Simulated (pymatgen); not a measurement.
# X-ray and neutron powder patterns of CoPS₃

CoPS₃ (space group C2/m, No. 12), with a = 5.770 Å, b = 9.993 Å, c = 6.860 Å and β = 106.3° (computed by DFT). Both patterns were computed from this one structure by kinematic theory, for Co Kα₁ radiation (1.7890 Å) and neutrons of 1.594 Å (nuclear scattering alone). The axis Q = 4π sin θ/λ doesn’t depend on the wavelength, so lines of the same planes stand at the same place.

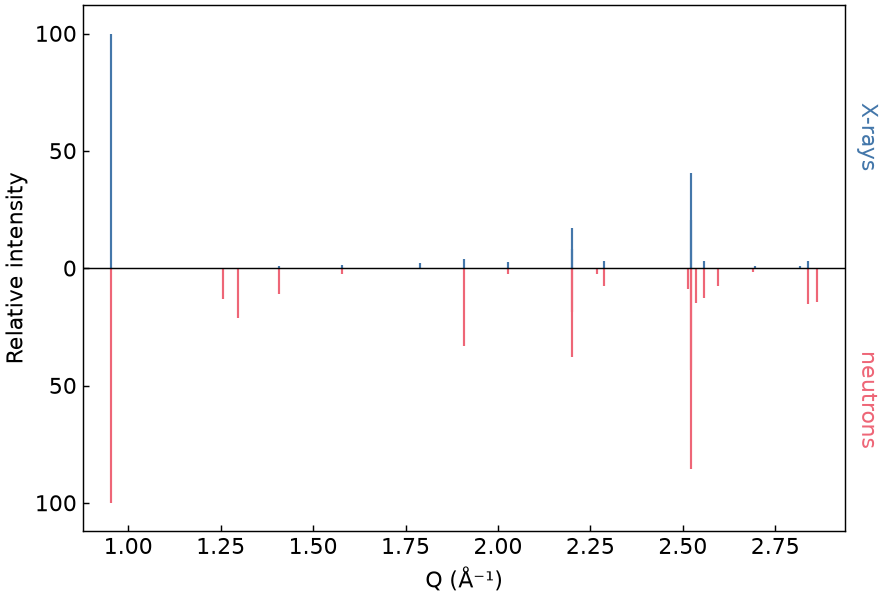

(001), at d = 6.583 Å, is the strongest line with both in the range shown. (131) goes from 41 % with X-rays to 85 % with neutrons. X-rays scatter from electrons, so Co with 27 of them outweighs P with 15, and the atoms' scattering falls off towards high Q. Neutrons scatter from nuclei, without such a fall-off, and with scattering lengths that have nothing to do with the number of electrons: 2.5 fm for Co, 2.8 fm for S and 5.1 fm for P. The X-ray pattern was computed with a B factor of 0.4 Å², the neutron pattern with the atoms at rest. Both patterns are scaled to their strongest line in the range shown, and some weak lines are left out.

Wall times of the underlying runs (pymatgen, CoPS3), all on 1 thread of Arm Neoverse V2, shared host:

| run | wall time |
| --- | --- |
| X-ray powder pattern | 1.4 s |
| neutron powder pattern | 1.5 s |
